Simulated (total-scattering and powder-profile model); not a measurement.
# Thermal motion in the pair distribution function of EuP₃

EuP₃, monoclinic, space group C2/m (No. 12), with a = 8.956 Å, b = 7.241 Å, c = 5.575 Å and β = 112.9° (computed by DFT). G(r) was computed for X-rays from the same positions with three strengths of thermal motion, and cut at Q = 25 Å⁻¹.

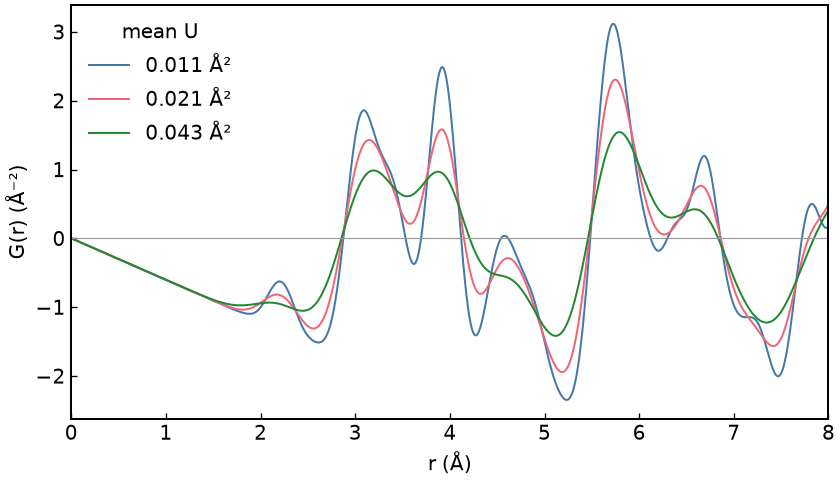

The highest peak shown, at 5.73 Å, sinks from 3.1 to 1.5 Å⁻² as the mean square displacement of the atoms (along one direction) goes from 0.011 to 0.043 Å². A pair's distance spreads by the displacements of both atoms, so its peak has the variance Uᵢ + Uⱼ; the number of pairs, and with it the area, stays. The model lets near neighbours move partly together, which keeps the first peaks sharper than the far ones. The structure is taken as given: this run doesn't tell whether it is the form that the compound takes at room conditions.
